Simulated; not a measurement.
# Relaxation around Fe on the Ga site in GaP

Fe on the Ga site in GaP, a crystal with space group F4̄3m: neutral, in a supercell of 64 atoms whose total spin moment was set to 5 μB. The atoms were relaxed with PBE.

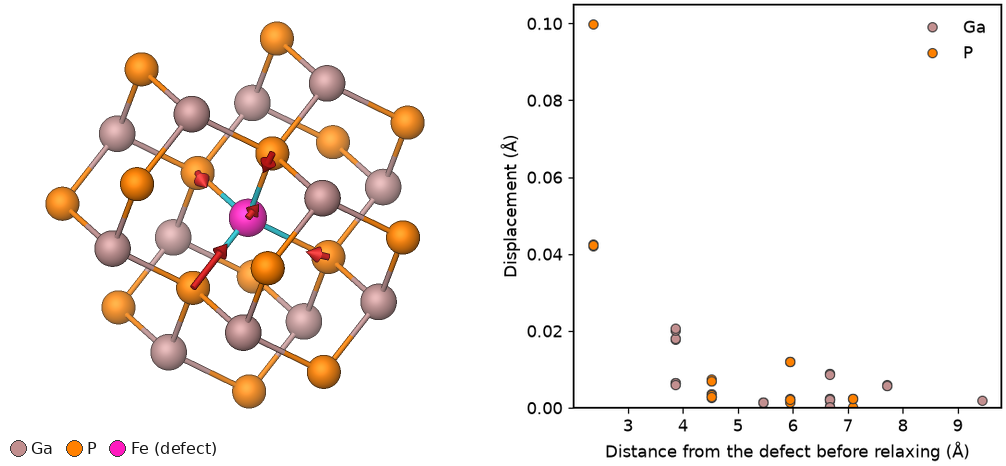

Left: the surroundings of the defect before relaxing, with arrows 15 times as long as the displacements. Right: how far each other atom moves.

The nearest neighbours of the Fe atom are four P. Their distance from it shrinks from 2.36 to 2.30 Å on average. The largest displacement of another atom is 0.10 Å; beyond 5.5 Å, half the shortest distance between a defect and its periodic image, no atom moves by more than 0.02 Å.

Cost of the run (relaxation of atoms, PBE, spin-polarised, Ga31FeP32, 64 atoms, k-mesh 1×1×1, cutoff 420 eV): 7.5 min of wall time on 4 threads of Arm Neoverse V1, shared host.
